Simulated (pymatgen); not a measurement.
# Replacing S by Te in CdPS₃: what the powder lines tell

CdPS₃ (space group R3, No. 146); a = 6.224 Å and c = 19.490 Å. Kinematic patterns for X-rays of 0.2066 Å, with 30 %, 40 % and 50 % of the S atoms replaced at random by Te. Each pattern is scaled to its strongest line.

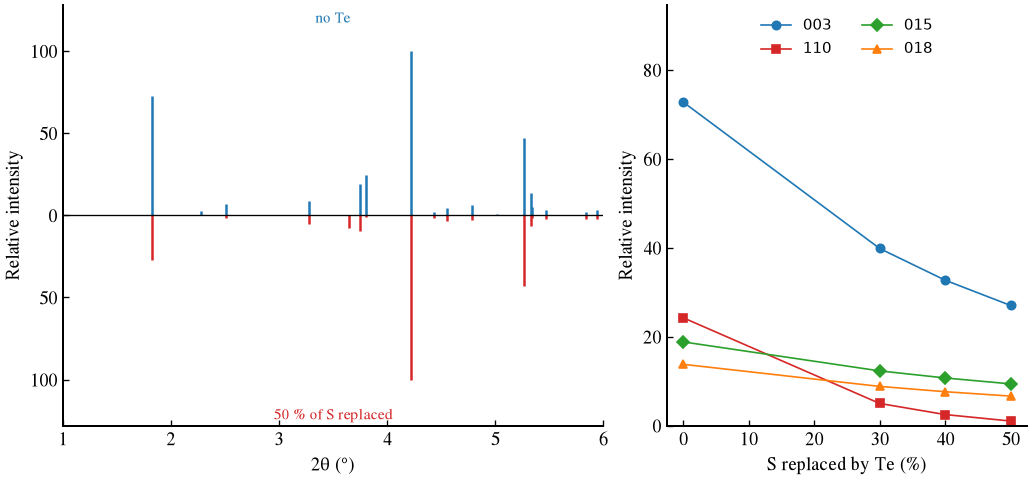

(003) at 1.82° changes most, from 73 % of the strongest line to 27 %. Te has 52 electrons, S 16, so the site scatters X-rays more strongly, and lines in which it adds to or cancels the other atoms grow or fade. The cell was kept fixed, so the lines stay where they are; in a real solid solution the lattice constants would change too and shift them.

Unless a measurement is named, the values are calculated.

Measured cost of the runs behind these results (pymatgen, X-ray powder pattern, CdPS3): 4 runs, 1.2 to 1.3 s each, on 1 thread of Arm Neoverse V2, shared host.
